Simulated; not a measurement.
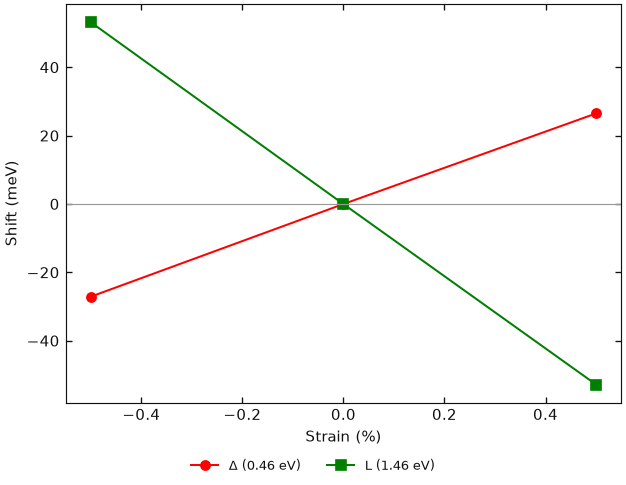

Shifts of the lowest conduction level at the points named, against the centre of the valence top at Γ (unstrained energies in the legend). Δ is the valley on the line from Γ to X. The lowest empty level at Γ is degenerate or close to the next one, and isn't followed.

System: diamond-type Si, space group Fd-3m (No. 227), 2 atoms in the primitive cell, in a cell relaxed beforehand; cubic a = 5.433 Å. Here all lengths are changed by ±0.5 %, and the atoms are carried along without relaxing. Computed with an electronic-structure code: PBEsol, built-in PAW set, no spin polarisation, no spin-orbit coupling, 8×8×8 k mesh, 420 eV cutoff, fixed occupations.

Q: How fast does each conduction level move?

A: For each 1 % of strain: +54 meV at Δ and −106 meV at L. Over dlnV = 3 % that gives deformation potentials of +1.8 eV at Δ and −3.5 eV at L, against the valence top.

The PAW data sets were made with another functional. LDA, GGA and most meta-GGA functionals understate gaps.

Cost: 3 timed runs behind this (inputs of 2 atoms) took 1 s of wall time each, on one thread of Arm Neoverse V2. Launch command: `dft run input.yaml --threads 1 --pin off --max-ram 3072MiB --backend cpu --events-out ev --progress --plain --runs-dir out`. The hosts were shared, and the program was a development build.
